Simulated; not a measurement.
**CH6AlClO: geometry relaxation (part 1 of 2)**

- system: CH6AlClO
- method: RKS PBE0-D4/def2-SVP

The input holds or restrains some coordinates. Forces given for the steps count only the free coordinates. Figures and captions count atoms from 1; the log counts them from 0 in places.

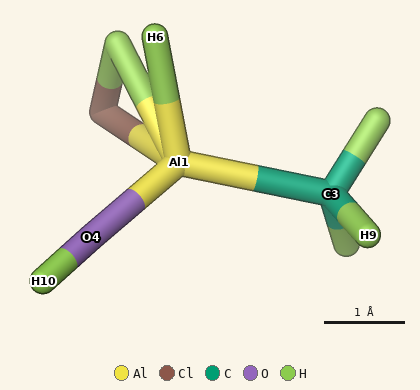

The starting structure (stick view, seen at a tilt; atoms are numbered from 1 in the order of the input). Sticks mark near contacts. Bond lengths as drawn: Al–C 1.98 Å, Al–Cl 2.22 Å, Al–H 1.69 to 1.81 Å, Al–O 1.64 Å, Cl–H 1.50 Å, C–H 1.09 to 1.10 Å and H–O 0.94 Å.

### Key numbers

- outcome: converged under the restraints of the input
- total energy: −22283.8653 eV
- mean-field energy: −22283.7053 eV
- dispersion energy: −0.1600 eV
- SCF solution under orbital rotations: stable
- largest force (length of the vector) at the end, held atoms and coordinates included: 1.455 eV/Å
- dipole moment: 1.75 D
- hardware: 4 threads of Arm Neoverse V1, 23 GiB of memory available, shared host
- wall time: 31 s (CPU time 1.8 min)
- peak memory: 0.2 GiB

### Input
```yaml
crystal:
  periodic: [false, false, false]
  atoms:
    - {symbol: Al, position_ang: [-0.162000, -0.151500, 0.374900]}
    - {symbol: Cl, position_ang: [1.740100, -0.237700, 1.525900]}
    - {symbol: C, position_ang: [0.188700, 0.573500, -1.435900]}
    - {symbol: O, position_ang: [-1.326600, 0.320100, 1.435000]}
    - {symbol: H, position_ang: [0.919000, -1.414900, 1.092500]}
    - {symbol: H, position_ang: [-0.122200, -1.837600, 0.457500]}
    - {symbol: H, position_ang: [0.706200, -0.155900, -2.065900]}
    - {symbol: H, position_ang: [0.809300, 1.475800, -1.446400]}
    - {symbol: H, position_ang: [-0.736200, 0.833300, -1.957100]}
    - {symbol: H, position_ang: [-2.016200, 0.594800, 2.019500]}
basis:
  gaussian: {orbitals: def2-SVP}
hamiltonian: {xc: pbe0, dispersion: d4}
relax: {f_tol: 0.04, max_steps: 150, escape_saddle: false, constraints: [{distance: [0, 5]}, {distance: [1, 4]}, {distance: [0, 1]}, {distance: [4, 5]}]}
```

Command:
```bash
dft run in.yaml --threads 4 --pin off --events-out ev --progress --plain --max-ram 9574MiB
```

### Output
```
Functional definition: PBE0
  name "PBE0"
  cite "Adamo & Barone, J. Chem. Phys. 110, 6158 (1999) doi:10.1063/1.478522"
  cite "Perdew, Burke & Ernzerhof, Phys. Rev. Lett. 77, 3865 (1996) doi:10.1103/PhysRevLett.77.3865"
  parent pbe
  parameter a = 0.25
  parameter kappa = 0.804
  parameter beta = 0.06672455060314922
  exchange = (1 - a)*pbe_x(kappa = kappa, mu = beta*pi^2/3) + a*exact_x
  correlation = pbe_c(beta = beta)
974 factors; integrals over basis functions are off by at most 2.8e-4 eV
mean field evaluation 1: about -22274.4471 eV, gradient 6.7e1 eV
mean field evaluation 2: about -22262.6186 eV, gradient 9.9e1 eV
mean field evaluation 4: about -22283.4781 eV, gradient 4.9e0 eV
mean field evaluation 8: about -22283.5494 eV, gradient 1.3e-1 eV
mean field evaluation 16: about -22283.5494 eV, gradient 6.9e-5 eV
mean field -22283.54940548 eV, -818.9053363193 hartree, gradient 6.9e-5 eV, S^2 0.000000; 0 other end points of the search recorded, 0 dependent functions left out
the calculation of the forces begins
reference -22283.54943423 eV, -818.9053373758 hartree; 25, 25 occupied and 69, 69 virtual orbitals, 974 factors
relax step   1: F+E_penalty+E_count = -22283.70874167 eV  Δ(F+E_penalty+E_count) = +0.000e0 eV  max|allowed force component| = 9.742e-1 eV/Å  Δτ_max = 0.0000 Å  (25 SCF iters, accepted)
  distance Al 0 - H 5 held at 1.688591 Å   reaction = -4.5332e-1 eV/Å
  distance Cl 1 - H 4 held at 1.499280 Å   reaction = -1.5490e-1 eV/Å
  distance Al 0 - Cl 1 held at 2.224908 Å   reaction = -1.2435e0 eV/Å
  distance H 4 - H 5 held at 1.290735 Å   reaction = +1.0599e0 eV/Å
these checks for a lower state are left out or cut short: starts, cluster_reference, orbital_swaps, neighbouring_geometries, increment
974 factors; integrals over basis functions are off by at most 2.9e-4 eV
mean field -22283.60847392 eV, -818.9075070442 hartree, gradient 7.8e-6 eV, S^2 0.000000; 0 other end points of the search recorded, 0 dependent functions left out
[... from here on the field's lines of each further geometry are left out, up to the last ...]
relax step   2: F+E_penalty+E_count = -22283.76820377 eV  Δ(F+E_penalty+E_count) = -5.946e-2 eV  max|allowed force component| = 4.456e-1 eV/Å  Δτ_max = 0.0885 Å  (27 SCF iters, accepted)
relax step   3: F+E_penalty+E_count = -22283.77629118 eV  Δ(F+E_penalty+E_count) = -8.087e-3 eV  max|allowed force component| = 7.633e-2 eV/Å  Δτ_max = 0.0573 Å  (27 SCF iters, accepted)
relax step   4: F+E_penalty+E_count = -22283.77812459 eV  Δ(F+E_penalty+E_count) = -1.833e-3 eV  max|allowed force component| = 7.075e-2 eV/Å  Δτ_max = 0.0605 Å  (27 SCF iters, accepted)
relax step   5: F+E_penalty+E_count = -22283.78041567 eV  Δ(F+E_penalty+E_count) = -2.291e-3 eV  max|allowed force component| = 7.837e-2 eV/Å  Δτ_max = 0.0603 Å  (27 SCF iters, accepted)
relax step   6: F+E_penalty+E_count = -22283.77855149 eV  Δ(F+E_penalty+E_count) = +1.864e-3 eV  max|allowed force component| = 2.870e-1 eV/Å  Δτ_max = 0.1164 Å  (28 SCF iters, rejected (line search))
relax step   7: F+E_penalty+E_count = -22283.78182457 eV  Δ(F+E_penalty+E_count) = -1.409e-3 eV  max|allowed force component| = 1.208e-1 eV/Å  Δτ_max = 0.0582 Å  (28 SCF iters, accepted)
relax step   8: F+E_penalty+E_count = -22283.78342840 eV  Δ(F+E_penalty+E_count) = -1.604e-3 eV  max|allowed force component| = 9.538e-2 eV/Å  Δτ_max = 0.0472 Å  (27 SCF iters, accepted)
relax step   9: F+E_penalty+E_count = -22283.78451366 eV  Δ(F+E_penalty+E_count) = -1.085e-3 eV  max|allowed force component| = 1.155e-1 eV/Å  Δτ_max = 0.0388 Å  (29 SCF iters, accepted)
relax step  10: F+E_penalty+E_count = -22283.78479749 eV  Δ(F+E_penalty+E_count) = -2.838e-4 eV  max|allowed force component| = 1.596e-1 eV/Å  Δτ_max = 0.0468 Å  (27 SCF iters, accepted)
relax step  11: F+E_penalty+E_count = -22283.79125584 eV  Δ(F+E_penalty+E_count) = -6.458e-3 eV  max|allowed force component| = 4.236e-1 eV/Å  Δτ_max = 0.0510 Å  (28 SCF iters, accepted)
relax step  12: F+E_penalty+E_count = -22283.79854310 eV  Δ(F+E_penalty+E_count) = -7.287e-3 eV  max|allowed force component| = 3.029e-1 eV/Å  Δτ_max = 0.0836 Å  (29 SCF iters, accepted)
relax step  13: F+E_penalty+E_count = -22283.84638745 eV  Δ(F+E_penalty+E_count) = -4.784e-2 eV  max|allowed force component| = 2.171e-1 eV/Å  Δτ_max = 0.2000 Å  (27 SCF iters, accepted)
relax step  14: F+E_penalty+E_count = -22283.85653706 eV  Δ(F+E_penalty+E_count) = -1.015e-2 eV  max|allowed force component| = 5.338e-1 eV/Å  Δτ_max = 0.2000 Å  (27 SCF iters, accepted)
relax step  15: F+E_penalty+E_count = -22283.86311731 eV  Δ(F+E_penalty+E_count) = -6.580e-3 eV  max|allowed force component| = 1.552e-1 eV/Å  Δτ_max = 0.0630 Å  (28 SCF iters, accepted)
relax step  16: F+E_penalty+E_count = -22283.86400030 eV  Δ(F+E_penalty+E_count) = -8.830e-4 eV  max|allowed force component| = 7.317e-2 eV/Å  Δτ_max = 0.0832 Å  (29 SCF iters, accepted)
relax step  17: F+E_penalty+E_count = -22283.86402811 eV  Δ(F+E_penalty+E_count) = -2.781e-5 eV  max|allowed force component| = 7.590e-2 eV/Å  Δτ_max = 0.0013 Å  (19 SCF iters, accepted)
relax step  18: F+E_penalty+E_count = -22283.83552444 eV  Δ(F+E_penalty+E_count) = +2.850e-2 eV  max|allowed force component| = 1.373e0 eV/Å  Δτ_max = 0.0533 Å  (28 SCF iters, rejected (line search))
relax step  19: F+E_penalty+E_count = -22283.86502582 eV  Δ(F+E_penalty+E_count) = -9.977e-4 eV  max|allowed force component| = 3.166e-2 eV/Å  Δτ_max = 0.0265 Å  (28 SCF iters, accepted)
relax step  20: F+E_penalty+E_count = -22283.86048880 eV  Δ(F+E_penalty+E_count) = +4.537e-3 eV  max|allowed force component| = 6.459e-1 eV/Å  Δτ_max = 0.0841 Å  (28 SCF iters, rejected (line search))
the calculation of the forces begins
reference -22283.70533260 eV, -818.9110665351 hartree; 25, 25 occupied and 69, 69 virtual orbitals, 974 factors
relax step  21: F+E_penalty+E_count = -22283.86531330 eV  Δ(F+E_penalty+E_count) = -2.875e-4 eV  max|allowed force component| = 2.698e-2 eV/Å  Δτ_max = 0.0275 Å  (28 SCF iters, accepted)
  distance Al 0 - H 5 held at 1.688591 Å   reaction = -4.1402e-1 eV/Å
  distance Cl 1 - H 4 held at 1.499280 Å   reaction = -7.3637e-2 eV/Å
  distance Al 0 - Cl 1 held at 2.224908 Å   reaction = -1.3466e0 eV/Å
  distance H 4 - H 5 held at 1.290735 Å   reaction = +1.0424e0 eV/Å
974 factors; integrals over basis functions are off by at most 3.3e-4 eV
mean field evaluation 160: about -22283.6900 eV, gradient 7.3e-1 eV
```

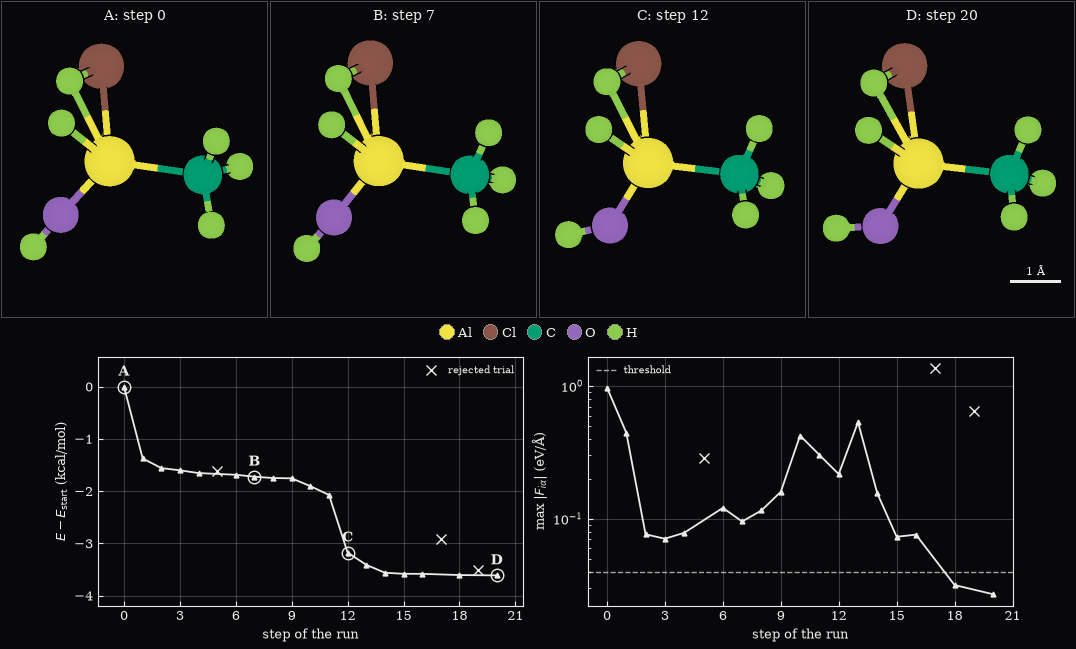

Frames of the restrained relaxation (ball-and-stick view, seen at a tilt) above the curves, on which the letters mark them (the first geometry is step 0 here and step 1 in the log).

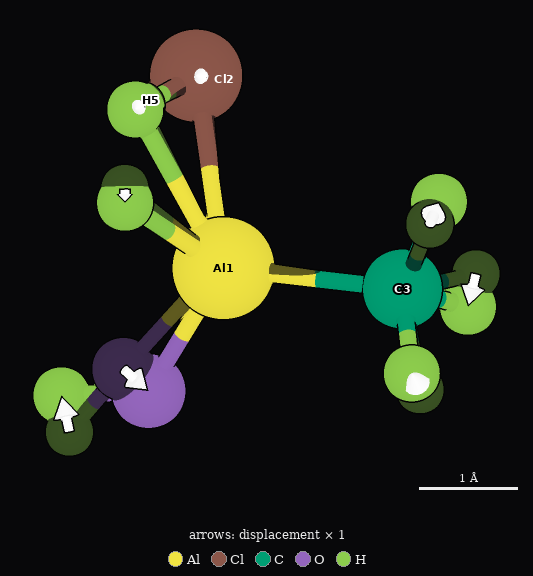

Start (faint) and end (solid) with the displacements as white arrows, at true length (ball-and-stick view, seen at a tilt). The two geometries are laid on each other by the best rigid fit. H10 moves most after the best rigid fit: 0.39 Å. By element the largest moves are H 0.39 Å, O 0.36 Å, Cl 0.13 Å, Al 0.07 Å, C 0.02 Å. Distances before and after: Al1–H5 1.811 → 1.880 Å, Al1–O4 1.644 → 1.706 Å, Al1–C3 1.982 → 1.938 Å, O4–H10 0.945 → 0.957 Å. Among the angles that change: Al1–O4–H10 178.0° → 129.5°, O4–Al1–H5 111.6° → 120.3°, C3–Al1–O4 127.6° → 120.1°. Over 20 geometry steps the energy falls by 3.61 kcal/mol. The largest force component goes from 0.97 to 0.027 eV/Å. The line search rejected the trial steps at points 5, 17, 19 (counted from 0) and went back. (Atoms are counted from 1 in the order of the input.)

```
mean field -22283.70530403 eV, -818.9110654852 hartree, gradient 7.1e-6 eV, S^2 0.000000; 1 other end points of the search recorded, 0 dependent functions left out
the calculation of the forces begins
reference -22283.70533260 eV, -818.9110665351 hartree; 25, 25 occupied and 69, 69 virtual orbitals, 974 factors
Total energy: -22283.86534187 eV, -818.9169467673 hartree
Atom 0 at    -0.183547    -0.094137     0.352825 Å, force    -1.132686     0.553042    -0.727120 eV/Å
Atom 1 at     1.695506    -0.345302     1.517424 Å, force     1.175868    -0.088115     0.718236 eV/Å
Atom 2 at     0.193053     0.553008    -1.434542 Å, force     0.008036     0.006971     0.003784 eV/Å
Atom 3 at    -1.401874     0.643611     1.291658 Å, force     0.000129    -0.003079     0.026978 eV/Å
Atom 4 at     0.846134    -1.495854     1.067269 Å, force    -0.929258    -0.281814    -0.523242 eV/Å
Atom 5 at    -0.242592    -1.779707     0.434735 Å, force     0.871243    -0.197148     0.522999 eV/Å
Atom 6 at     1.009896    -0.003471    -1.920832 Å, force    -0.000430     0.001663    -0.002309 eV/Å
Atom 7 at     0.484475     1.616062    -1.401612 Å, force     0.000882    -0.001702    -0.005225 eV/Å
Atom 8 at    -0.696615     0.476561    -2.080542 Å, force     0.001100     0.001113     0.004959 eV/Å
Atom 9 at    -1.704335     0.429129     2.173617 Å, force     0.005116     0.009070    -0.019060 eV/Å
Dipole moment:     0.141715    -0.256360     0.217935 e Å
```

### Trajectory as extended XYZ (Å, eV, eV/Å), 21 frames, from step=1 to step=21
```
10
Properties=species:S:1:pos:R:3:forces:R:3 step=1 energy=-22283.70874
Al   -0.1620   -0.1515    0.3749   -0.5259   0.6068  -1.6397
Cl    1.7401   -0.2377    1.5259    1.1444   0.0021   0.6116
C     0.1887    0.5735   -1.4359   -0.1208  -0.2585   0.5228
O    -1.3266    0.3201    1.4350   -0.7238   0.3812   0.4701
H     0.9190   -1.4149    1.0925   -0.7165  -0.7692  -0.4500
H    -0.1222   -1.8376    0.4575    1.0251   0.0355   0.4708
H     0.7062   -0.1559   -2.0659    0.1450  -0.2746  -0.1198
H     0.8093    1.4758   -1.4464    0.1482   0.2121   0.2173
H    -0.7362    0.8333   -1.9571   -0.3452   0.0311  -0.0954
H    -2.0162    0.5948    2.0195   -0.0305   0.0335   0.0123
10
Properties=species:S:1:pos:R:3:forces:R:3 step=2 energy=-22283.76820
Al   -0.1548   -0.1410    0.3818   -0.7997   0.3243  -1.0842
Cl    1.7624   -0.2697    1.5034    1.1694   0.0186   0.7195
C     0.1714    0.5576   -1.4147   -0.0207  -0.0389   0.1690
O    -1.3485    0.3694    1.4129   -0.3266   0.1909   0.2358
H     0.9653   -1.4701    1.0894   -0.8559  -0.3698  -0.6678
H    -0.0670   -1.8272    0.4018    0.8295  -0.1228   0.6115
H     0.7180   -0.1640   -2.0417    0.0305  -0.0236   0.0034
H     0.7717    1.4812   -1.3771    0.0045   0.0254   0.0155
H    -0.7700    0.7986   -1.9320   -0.0461   0.0013  -0.0072
H    -2.0484    0.6649    1.9762    0.0151  -0.0055   0.0045
10
Properties=species:S:1:pos:R:3:forces:R:3 step=3 energy=-22283.77629
Al   -0.1578   -0.1527    0.3771   -1.0863   0.4024  -0.6763
Cl    1.7650   -0.2816    1.4891    1.1928  -0.0152   0.6680
C     0.1694    0.5528   -1.4027    0.0218   0.0144  -0.0249
O    -1.3535    0.3913    1.4059   -0.0763   0.0640   0.0378
H     0.9930   -1.4865    1.0421   -0.9319  -0.3134  -0.5064
H    -0.0813   -1.8390    0.4194    0.8745  -0.1225   0.4827
H     0.7575   -0.1485   -2.0199   -0.0251   0.0621   0.0239
H     0.7338    1.5011   -1.3437   -0.0476  -0.0588  -0.0202
H    -0.7762    0.7597   -1.9326    0.0561  -0.0126   0.0106
H    -2.0499    0.7033    1.9653    0.0218  -0.0203   0.0049
10
Properties=species:S:1:pos:R:3:forces:R:3 step=4 energy=-22283.77813
Al   -0.1679   -0.1586    0.3746   -1.0631   0.4436  -0.6476
Cl    1.7697   -0.2925    1.4600    1.1893  -0.0497   0.6870
C     0.1740    0.5530   -1.3986   -0.0708  -0.0473  -0.0112
O    -1.3499    0.4026    1.4110   -0.0092   0.0260  -0.0292
H     0.9778   -1.4941    1.0397   -0.8907  -0.2976  -0.5065
H    -0.1001   -1.8452    0.4225    0.8482  -0.1108   0.4813
H     0.8060   -0.1188   -1.9993    0.0318  -0.0237  -0.0185
H     0.6897    1.5240   -1.3376    0.0172   0.0544   0.0250
H    -0.7640    0.7129   -1.9530   -0.0194   0.0045  -0.0309
H    -2.0352    0.7166    1.9807   -0.0334   0.0005   0.0506
```
